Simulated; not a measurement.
**BH2 (doublet): correlated methods under varied settings at distance B1–H2 = 1.619 Å**

What do other methods and options give for BH2 (doublet) at this geometry, and how long do they take?

Program: an electronic-structure code, Gaussian basis. Level of theory: the settings change from run to run. These are calculated values, not measurements.

15 further runs of the same task are left out: 11 that didn't finish, 4 set aside as unsound or not needed.

## (1) The geometry

The geometry derives from a PBE0/def2-TZVP stationary point (not a proven minimum). One bond is set to the value named and the two fragments are kept rigid.

3 atoms, charge 0, spin multiplicity 2.

Atoms are counted from 1 here; the program's logs count them from 0.

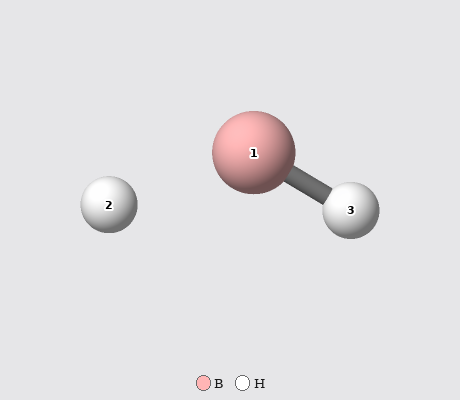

The geometry (boron pink, hydrogen white); atoms are numbered from 1 in the order of the file.

## (2) CCSD/aug-cc-pVDZ

Input file in.yaml:

```yaml
crystal:
  periodic: [false, false, false]
  atoms:
    - {symbol: B, position_ang: [0.000000, -0.094370, 0.030388]}
    - {symbol: H, position_ang: [0.000000, 0.597493, -1.433335]}
    - {symbol: H, position_ang: [0.000000, 0.414703, 1.107396]}
basis:
  gaussian: {orbitals: aug-cc-pVDZ}
magnetization: {spin_polarized: false, initial_magnetization: 1}
hamiltonian: {xc: {name: PBE}}
correlation: {method: ccsd, electrons: valence}
```

Run with:

```console
$ dft run in.yaml --threads 1 --pin off --events-out ev --progress --plain --max-ram 2393MiB
```

Log:

```text
Functional definition: PBE
  name "PBE"
  cite "Perdew, Burke & Ernzerhof, Phys. Rev. Lett. 77, 3865 (1996) doi:10.1103/PhysRevLett.77.3865"
  parent pbe
  parameter kappa = 0.804
  parameter beta = 0.06672455060314922
  exchange = pbe_x(kappa = kappa, mu = beta*pi^2/3)
  correlation = pbe_c(beta = beta)
397 factors; integrals over basis functions are off by at most 1.0e-3 eV
mean field evaluation 1: about -702.4045 eV, gradient 1.1e1 eV
mean field evaluation 2: about -702.4002 eV, gradient 1.1e1 eV
mean field evaluation 4: about -703.0018 eV, gradient 2.8e0 eV
mean field evaluation 8: about -703.0474 eV, gradient 4.6e-2 eV
mean field evaluation 16: about -703.0474 eV, gradient 1.1e-6 eV
mean field evaluation 32: about -701.6276 eV, gradient 5.8e0 eV
mean field -703.04737864 eV, -25.8365146225 hartree, gradient 3.6e-7 eV, S^2 0.750000; 6 other end points of the search recorded, 0 dependent functions left out
mean field evaluation 64: about -699.5374 eV, gradient 1.1e-2 eV
1 core orbitals not correlated: weight in the atoms' cores, before any rotation towards them, 1.000 or more for the frozen orbitals, at most 0.000 for the correlated occupied ones
reference -699.31289566 eV, -25.6992749042 hartree; 3, 2 occupied and 37, 38 virtual orbitals, 397 factors
second order -2.05159257 eV of doubles, -0.14308256 eV of singles
cycle   1  -2.60348623 eV  change   -4.1e-1 eV  update   4.9e-2
cycle   2  -2.76126409 eV  change   -1.6e-1 eV  update   1.9e-2
cycle   3  -2.77084140 eV  change   -9.6e-3 eV  update   5.1e-3
cycle   4  -2.77188699 eV  change   -1.0e-3 eV  update   1.6e-3
cycle   5  -2.77169485 eV  change    1.9e-4 eV  update   6.5e-4
cycle   6  -2.77173253 eV  change   -3.8e-5 eV  update   2.2e-4
cycle   7  -2.77180585 eV  change   -7.3e-5 eV  update   8.7e-5
cycle   8  -2.77179997 eV  change    5.9e-6 eV  update   4.0e-5
cycle   9  -2.77178917 eV  change    1.1e-5 eV  update   1.8e-5
cycle  10  -2.77179382 eV  change   -4.6e-6 eV  update   7.0e-6
cycle  11  -2.77179411 eV  change   -3.0e-7 eV  update   2.9e-6
Total energy: -702.08468977 eV, -25.8011364591 hartree
```

Run time: 1.6 s. Hardware: 1 thread of Arm Neoverse V2, shared host.

From the report: correlation -2.7718 eV; T1 0.020; largest double amplitude 0.05. The orbitals are Kohn-Sham ones, so correlation energy and T1 don't compare with those on Hartree-Fock orbitals.

## (3) BCCD on UHF/aug-cc-pVDZ

Input file in.yaml:

```yaml
crystal:
  periodic: [false, false, false]
  atoms:
    - {symbol: B, position_ang: [0.000000, -0.094370, 0.030388]}
    - {symbol: H, position_ang: [0.000000, 0.597493, -1.433335]}
    - {symbol: H, position_ang: [0.000000, 0.414703, 1.107396]}
basis:
  gaussian: {orbitals: aug-cc-pVDZ, fitting: {mean_field: def2-universal-jkfit}}
magnetization: {spin_polarized: true, initial_magnetization: 1}
correlation: {method: bccd, electrons: outside_noble_gas, diis_vectors: 12}
accuracy: high
```

Same command.

Log:

```text
Functional definition: HF
  name "HF"
  cite "Fock, Z. Phys. 61, 126 (1930) doi:10.1007/BF01340294"
  parent pbe
  exchange = exact_x
  correlation = 0
111 factors; integrals over basis functions are off by at most 5.0e-1 eV
mean field evaluation 1: about -698.6210 eV, gradient 7.1e0 eV
mean field evaluation 2: about -699.3353 eV, gradient 3.0e0 eV
mean field evaluation 4: about -699.5308 eV, gradient 4.1e-1 eV
mean field evaluation 8: about -699.5384 eV, gradient 1.8e-8 eV
mean field evaluation 16: about -697.9617 eV, gradient 4.0e0 eV
mean field evaluation 32: about -696.8037 eV, gradient 5.6e0 eV
mean field evaluation 64: about -698.2280 eV, gradient 1.7e-3 eV
mean field -699.53836389 eV, -25.7075607090 hartree, gradient 1.8e-8 eV, S^2 0.753777; 5 other end points of the search recorded, 0 dependent functions left out
determinant -699.53836389 eV, -25.7075607090 hartree, with singles and doubles -702.12684363 eV, -25.8026855848 hartree
determinant -698.22800140 eV, -25.6594057754 hartree, with singles and doubles -700.87725132 eV, -25.7567639143 hartree
1 core orbitals not correlated: weight in the atoms' cores, before any rotation towards them, 1.000 or more for the frozen orbitals, at most 0.000 for the correlated occupied ones
reference -699.53836389 eV, -25.7075607090 hartree; 3, 2 occupied and 37, 38 virtual orbitals, 111 factors
second order -1.93681495 eV of doubles, -0.00000000 eV of singles
cycle   1  -2.56526156 eV  change   -1.1e-1 eV  update   1.7e-2
cycle   2  -2.56941416 eV  change   -4.2e-3 eV  update   5.8e-3
cycle   3  -2.57250848 eV  change   -3.1e-3 eV  update   2.1e-3
cycle   4  -2.57327367 eV  change   -7.7e-4 eV  update   7.5e-4
cycle   5  -2.57332890 eV  change   -5.5e-5 eV  update   3.0e-4
cycle   6  -2.57336183 eV  change   -3.3e-5 eV  update   1.3e-4
cycle   7  -2.57338162 eV  change   -2.0e-5 eV  update   5.6e-5
cycle   8  -2.57338030 eV  change    1.3e-6 eV  update   2.8e-5
cycle   9  -2.57337610 eV  change    4.2e-6 eV  update   1.2e-5
cycle  10  -2.57337577 eV  change    3.3e-7 eV  update   4.4e-6
cycle  11  -2.57337607 eV  change   -3.0e-7 eV  update   1.7e-6
cycle  12  -2.57337614 eV  change   -6.5e-8 eV  update   7.3e-7
cycle  13  -2.57337621 eV  change   -7.6e-8 eV  update   3.0e-7
cycle  14  -2.57337628 eV  change   -6.8e-8 eV  update   1.2e-7
cycle  15  -2.57337628 eV  change   -2.0e-9 eV  update   5.1e-8
cycle  16  -2.57337627 eV  change    1.4e-8 eV  update   2.7e-8
cycle  17  -2.57337628 eV  change   -1.2e-8 eV  update   1.8e-8
cycle  18  -2.57337630 eV  change   -2.3e-8 eV  update   3.2e-8
cycle  19  -2.57337631 eV  change   -1.1e-8 eV  update   1.1e-8
cycle  20  -2.57337632 eV  change   -2.7e-9 eV  update   4.1e-9
cycle  21  -2.57337632 eV  change  -3.9e-10 eV  update   1.5e-9
cycle  22  -2.57337632 eV  change   4.5e-11 eV  update  6.1e-10
Total energy: -702.11174021 eV, -25.8021305444 hartree
```

It took 0.6 s on 1 thread of Arm Neoverse V2, shared host.

From the report: ⟨S²⟩ of the determinant 0.754 (pure doublet: 0.75); correlation -2.5734 eV; largest double amplitude 0.05.

## (4) CCSD on UHF/6-31++G**

Input file in.yaml:

```yaml
crystal:
  periodic: [false, false, false]
  atoms:
    - {symbol: B, position_ang: [0.000000, -0.094370, 0.030388]}
    - {symbol: H, position_ang: [0.000000, 0.597493, -1.433335]}
    - {symbol: H, position_ang: [0.000000, 0.414703, 1.107396]}
basis:
  gaussian: {orbitals: "6-31++G**"}
magnetization: {spin_polarized: true, initial_magnetization: 1}
correlation: {method: ccsd, electrons: outside_noble_gas, diis_vectors: 12}
```

The command is unchanged.

Log:

```text
Functional definition: HF
  name "HF"
  cite "Fock, Z. Phys. 61, 126 (1930) doi:10.1007/BF01340294"
  parent pbe
  exchange = exact_x
  correlation = 0
282 factors; integrals over basis functions are off by at most 1.2e-3 eV
mean field evaluation 1: about -698.5700 eV, gradient 7.2e0 eV
mean field evaluation 2: about -698.5701 eV, gradient 7.2e0 eV
mean field evaluation 4: about -699.4438 eV, gradient 9.3e-1 eV
mean field evaluation 8: about -699.4726 eV, gradient 1.4e-2 eV
mean field evaluation 16: about -699.4437 eV, gradient 9.3e-1 eV
mean field evaluation 32: about -698.1608 eV, gradient 2.3e-1 eV
mean field -699.47255363 eV, -25.7051422266 hartree, gradient 2.4e-6 eV, S^2 0.752153; 3 other end points of the search recorded, 0 dependent functions left out
determinant -699.47255363 eV, -25.7051422266 hartree, with singles and doubles -701.89091787 eV, -25.7940154730 hartree
determinant -698.15936270 eV, -25.6568833498 hartree, with singles and doubles -700.63690111 eV, -25.7479312071 hartree
1 core orbitals not correlated: weight in the atoms' cores, before any rotation towards them, 1.000 or more for the frozen orbitals, at most 0.000 for the correlated occupied ones
reference -699.47255363 eV, -25.7051422266 hartree; 3, 2 occupied and 27, 28 virtual orbitals, 282 factors
second order -1.84810999 eV of doubles, -0.00000000 eV of singles
cycle   1  -2.38710622 eV  change   -1.3e-1 eV  update   1.6e-2
cycle   2  -2.39435458 eV  change   -7.2e-3 eV  update   5.2e-3
cycle   3  -2.39790884 eV  change   -3.6e-3 eV  update   2.0e-3
cycle   4  -2.39871204 eV  change   -8.0e-4 eV  update   6.4e-4
cycle   5  -2.39881440 eV  change   -1.0e-4 eV  update   2.3e-4
cycle   6  -2.39885465 eV  change   -4.0e-5 eV  update   1.1e-4
cycle   7  -2.39887263 eV  change   -1.8e-5 eV  update   5.3e-5
cycle   8  -2.39886698 eV  change    5.6e-6 eV  update   2.5e-5
cycle   9  -2.39886298 eV  change    4.0e-6 eV  update   8.9e-6
cycle  10  -2.39886260 eV  change    3.8e-7 eV  update   3.3e-6
Total energy: -701.87141623 eV, -25.7932988010 hartree
```

Wall time 0.33 s (1 thread of Arm Neoverse V2, shared host).

From the report: ⟨S²⟩ of the determinant 0.752 (pure doublet: 0.75); correlation -2.3989 eV; T1 0.014; largest double amplitude 0.07.

## (5) FCI/6-31G*

Input file in.yaml:

```yaml
crystal:
  periodic: [false, false, false]
  atoms:
    - {symbol: B, position_ang: [0.000000, -0.094370, 0.030388]}
    - {symbol: H, position_ang: [0.000000, 0.597493, -1.433335]}
    - {symbol: H, position_ang: [0.000000, 0.414703, 1.107396]}
basis:
  gaussian: {orbitals: "6-31G*"}
magnetization: {spin_polarized: false, initial_magnetization: 1}
correlation: {method: fci, electrons: valence}
output: {forces: true}
```

Launched as before.

Log:

```text
Functional definition: HF
  name "HF"
  cite "Fock, Z. Phys. 61, 126 (1930) doi:10.1007/BF01340294"
  parent pbe
  exchange = exact_x
  correlation = 0
331 factors; integrals over basis functions are off by at most 1.7e-7 eV
mean field evaluation 1: about -698.4509 eV, gradient 8.8e0 eV
mean field evaluation 2: about -698.4506 eV, gradient 8.8e0 eV
mean field evaluation 4: about -699.3160 eV, gradient 8.0e-1 eV
mean field evaluation 8: about -699.3249 eV, gradient 8.7e-4 eV
mean field evaluation 16: about -699.3227 eV, gradient 3.0e-1 eV
mean field -699.32492792 eV, -25.6997170817 hartree, gradient 6.5e-6 eV, S^2 0.750000; 2 other end points of the search recorded, 0 dependent functions left out
1 core orbitals not correlated: weight in the atoms' cores, before any rotation towards them, 1.000 or more for the frozen orbitals, at most 0.000 for the correlated occupied ones
reference -699.32492792 eV, -25.6997170817 hartree; 3, 2 occupied and 15, 16 virtual orbitals, 331 factors
state -701.50744497 eV, -25.7799231040 hartree
the calculation of the forces begins
Total energy: -701.50744497 eV, -25.7799231040 hartree
Atom 0 at     0.000000    -0.094370     0.030388 Å, force    -0.000000     1.122554    -3.483930 eV/Å
Atom 1 at     0.000000     0.597493    -1.433335 Å, force     0.000000    -1.420652     3.429723 eV/Å
Atom 2 at     0.000000     0.414703     1.107396 Å, force     0.000000     0.298098     0.054206 eV/Å
Dipole moment:    -0.000000     0.043495     0.110384 e Å
```

It took 0.54 s on 1 thread of Arm Neoverse V2, shared host.

From the report: 64,064 determinants, symmetry A'.

## (6) CCSD(T) on UHF/def2-TZVP

Input file in.yaml:

```yaml
crystal:
  periodic: [false, false, false]
  atoms:
    - {symbol: B, position_ang: [0.000000, -0.094370, 0.030388]}
    - {symbol: H, position_ang: [0.000000, 0.597493, -1.433335]}
    - {symbol: H, position_ang: [0.000000, 0.414703, 1.107396]}
basis:
  gaussian: {orbitals: def2-TZVP}
magnetization: {spin_polarized: true, initial_magnetization: 1}
correlation: {method: ccsd_t, electrons: valence}
accuracy: high
```

Launched as before.

Log:

```text
Functional definition: HF
  name "HF"
  cite "Fock, Z. Phys. 61, 126 (1930) doi:10.1007/BF01340294"
  parent pbe
  exchange = exact_x
  correlation = 0
659 factors; integrals over basis functions are off by at most 3.5e-9 eV
mean field evaluation 1: about -698.7398 eV, gradient 7.3e0 eV
mean field evaluation 2: about -698.7401 eV, gradient 7.3e0 eV
mean field evaluation 4: about -699.6495 eV, gradient 9.8e-1 eV
mean field evaluation 8: about -699.6786 eV, gradient 8.0e-3 eV
mean field evaluation 16: about -699.6491 eV, gradient 9.8e-1 eV
mean field evaluation 32: about -698.3646 eV, gradient 2.2e-1 eV
mean field -699.67860941 eV, -25.7127146364 hartree, gradient 3.4e-8 eV, S^2 0.753566; 3 other end points of the search recorded, 0 dependent functions left out
determinant -699.67860941 eV, -25.7127146364 hartree, with singles and doubles -702.47938126 eV, -25.8156411036 hartree
determinant -698.36862870 eV, -25.6645737336 hartree, with singles and doubles -701.23936422 eV, -25.7700713181 hartree
1 core orbitals not correlated: weight in the atoms' cores, before any rotation towards them, 1.000 or more for the frozen orbitals, at most 0.000 for the correlated occupied ones
reference -699.67860941 eV, -25.7127146364 hartree; 3, 2 occupied and 39, 40 virtual orbitals, 659 factors
second order -2.14732075 eV of doubles, -0.00000000 eV of singles
cycle   1  -2.74125161 eV  change   -1.6e-1 eV  update   1.7e-2
cycle   2  -2.74842686 eV  change   -7.2e-3 eV  update   5.4e-3
cycle   3  -2.75222343 eV  change   -3.8e-3 eV  update   2.2e-3
cycle   4  -2.75328187 eV  change   -1.1e-3 eV  update   7.4e-4
cycle   5  -2.75336234 eV  change   -8.0e-5 eV  update   3.1e-4
cycle   6  -2.75340156 eV  change   -3.9e-5 eV  update   1.5e-4
cycle   7  -2.75342145 eV  change   -2.0e-5 eV  update   5.7e-5
cycle   8  -2.75340901 eV  change    1.2e-5 eV  update   2.4e-5
cycle   9  -2.75340311 eV  change    5.9e-6 eV  update   9.2e-6
cycle  10  -2.75340338 eV  change   -2.7e-7 eV  update   3.8e-6
cycle  11  -2.75340359 eV  change   -2.1e-7 eV  update   1.6e-6
cycle  12  -2.75340374 eV  change   -1.5e-7 eV  update   6.3e-7
cycle  13  -2.75340392 eV  change   -1.8e-7 eV  update   2.3e-7
cycle  14  -2.75340396 eV  change   -4.1e-8 eV  update   8.2e-8
cycle  15  -2.75340395 eV  change    7.4e-9 eV  update   3.6e-8
cycle  16  -2.75340395 eV  change   -3.3e-9 eV  update   2.0e-8
cycle  17  -2.75340372 eV  change    2.4e-7 eV  update   6.2e-8
cycle  18  -2.75340365 eV  change    6.8e-8 eV  update   2.1e-8
cycle  19  -2.75340363 eV  change    1.6e-8 eV  update   6.1e-9
cycle  20  -2.75340363 eV  change    1.7e-9 eV  update   2.0e-9
cycle  21  -2.75340363 eV  change   4.7e-10 eV  update  7.7e-10
cycle  22  -2.75340363 eV  change   1.9e-10 eV  update  3.0e-10
perturbative correction -0.06468369 eV, -0.0023770817 hartree
Total energy: -702.49669672 eV, -25.8162774352 hartree
```

Wall time 0.87 s (1 thread of Arm Neoverse V2, shared host).

From the report: ⟨S²⟩ of the determinant 0.754 (pure doublet: 0.75); correlation -2.8181 eV; T1 0.016; largest double amplitude 0.05.

## (7) CCSD on UHF/6-31G*

in.yaml, as its differences from that of step 6:

```diff
@@ -7,5 +7,4 @@
 basis:
-  gaussian: {orbitals: def2-TZVP}
+  gaussian: {orbitals: "6-31G*"}
 magnetization: {spin_polarized: true, initial_magnetization: 1}
-correlation: {method: ccsd_t, electrons: valence}
-accuracy: high
+correlation: {method: ccsd, electrons: outside_noble_gas}
```

Same command.

Log:

```text
Functional definition: HF
  name "HF"
  cite "Fock, Z. Phys. 61, 126 (1930) doi:10.1007/BF01340294"
  parent pbe
  exchange = exact_x
  correlation = 0
203 factors; integrals over basis functions are off by at most 1.0e-3 eV
mean field evaluation 1: about -698.4483 eV, gradient 7.5e0 eV
mean field evaluation 2: about -698.4481 eV, gradient 7.5e0 eV
mean field evaluation 4: about -699.3143 eV, gradient 1.1e0 eV
mean field evaluation 8: about -699.3498 eV, gradient 1.2e-2 eV
mean field evaluation 16: about -699.3139 eV, gradient 1.1e0 eV
mean field evaluation 32: about -698.0182 eV, gradient 1.6e-1 eV
mean field -699.34982110 eV, -25.7006318891 hartree, gradient 2.7e-6 eV, S^2 0.751628; 3 other end points of the search recorded, 0 dependent functions left out
determinant -699.34982110 eV, -25.7006318891 hartree, with singles and doubles -701.44720573 eV, -25.7777093525 hartree
determinant -698.01848160 eV, -25.6517060649 hartree, with singles and doubles -700.21288028 eV, -25.7323487289 hartree
1 core orbitals not correlated: weight in the atoms' cores, before any rotation towards them, 1.000 or more for the frozen orbitals, at most 0.000 for the correlated occupied ones
reference -699.34982110 eV, -25.7006318891 hartree; 3, 2 occupied and 15, 16 virtual orbitals, 203 factors
second order -1.54772529 eV of doubles, -0.00000000 eV of singles
cycle   1  -2.09741678 eV  change   -3.2e-5 eV  update   1.9e-4
cycle   2  -2.09745391 eV  change   -3.7e-5 eV  update   1.2e-4
cycle   3  -2.09745949 eV  change   -5.6e-6 eV  update   3.9e-5
cycle   4  -2.09745742 eV  change    2.1e-6 eV  update   1.5e-5
cycle   5  -2.09746374 eV  change   -6.3e-6 eV  update   4.5e-6
cycle   6  -2.09746657 eV  change   -2.8e-6 eV  update   1.3e-6
Total energy: -701.44728767 eV, -25.7777123640 hartree
```

Wall time 0.21 s (1 thread of Arm Neoverse V2, shared host).

From the report: ⟨S²⟩ of the determinant 0.752 (pure doublet: 0.75); correlation -2.0975 eV; T1 0.015; largest double amplitude 0.08.

## (8) BCCD(T)/aug-cc-pVDZ

in.yaml, as its differences from that of step 7:

```diff
@@ -7,4 +7,6 @@
 basis:
-  gaussian: {orbitals: "6-31G*"}
+  gaussian: {orbitals: aug-cc-pVDZ}
 magnetization: {spin_polarized: true, initial_magnetization: 1}
-correlation: {method: ccsd, electrons: outside_noble_gas}
+hamiltonian: {xc: {name: PBE}}
+correlation: {method: bccd_t, electrons: all}
+output: {forces: true}
```

Same command.

Log:

```text
Functional definition: PBE
  name "PBE"
  cite "Perdew, Burke & Ernzerhof, Phys. Rev. Lett. 77, 3865 (1996) doi:10.1103/PhysRevLett.77.3865"
  parent pbe
  parameter kappa = 0.804
  parameter beta = 0.06672455060314922
  exchange = pbe_x(kappa = kappa, mu = beta*pi^2/3)
  correlation = pbe_c(beta = beta)
397 factors; integrals over basis functions are off by at most 1.0e-3 eV
mean field evaluation 1: about -702.3845 eV, gradient 8.5e0 eV
mean field evaluation 2: about -702.3802 eV, gradient 8.5e0 eV
mean field evaluation 4: about -703.0208 eV, gradient 2.1e0 eV
mean field evaluation 8: about -703.0632 eV, gradient 4.2e-2 eV
mean field evaluation 16: about -703.0632 eV, gradient 6.6e-6 eV
mean field evaluation 32: about -703.0632 eV, gradient 6.0e-7 eV
mean field -703.06322398 eV, -25.8370969280 hartree, gradient 6.0e-7 eV, S^2 0.751551; 2 other end points of the search recorded, 0 dependent functions left out
reference -699.34593845 eV, -25.7004892044 hartree; 4, 3 occupied and 37, 38 virtual orbitals, 397 factors
second order -2.08788291 eV of doubles, -0.14367323 eV of singles
cycle   1  -2.63235612 eV  change   -4.0e-1 eV  update   4.9e-2
cycle   2  -2.79084453 eV  change   -1.6e-1 eV  update   1.9e-2
cycle   3  -2.80339755 eV  change   -1.3e-2 eV  update   5.2e-3
cycle   4  -2.80429956 eV  change   -9.0e-4 eV  update   1.7e-3
cycle   5  -2.80438714 eV  change   -8.8e-5 eV  update   6.8e-4
cycle   6  -2.80449149 eV  change   -1.0e-4 eV  update   2.3e-4
cycle   7  -2.80453950 eV  change   -4.8e-5 eV  update   9.3e-5
cycle   8  -2.80455124 eV  change   -1.2e-5 eV  update   4.4e-5
cycle   9  -2.80454178 eV  change    9.5e-6 eV  update   1.9e-5
cycle  10  -2.80454321 eV  change   -1.4e-6 eV  update   7.8e-6
cycle  11  -2.80454392 eV  change   -7.1e-7 eV  update   2.9e-6
cycle  12  -2.80454364 eV  change    2.8e-7 eV  update   8.9e-7
perturbative correction -0.05430277 eV, -0.0019955901 hartree
the calculation of the forces begins
Total energy: -702.20478486 eV, -25.8055498723 hartree
Atom 0 at     0.000000    -0.094370     0.030388 Å, force    -0.000000     1.071033    -3.692081 eV/Å
Atom 1 at     0.000000     0.597493    -1.433335 Å, force     0.000000    -1.440727     3.432631 eV/Å
Atom 2 at     0.000000     0.414703     1.107396 Å, force    -0.000000     0.369694     0.259449 eV/Å
Dipole moment:     0.000000     0.053657     0.118855 e Å
```

It took 2.9 s on 1 thread of Arm Neoverse V2, shared host.

From the report: ⟨S²⟩ of the determinant 0.752 (pure doublet: 0.75); correlation -2.8588 eV; largest double amplitude 0.05.

[end of part 1 of 2]
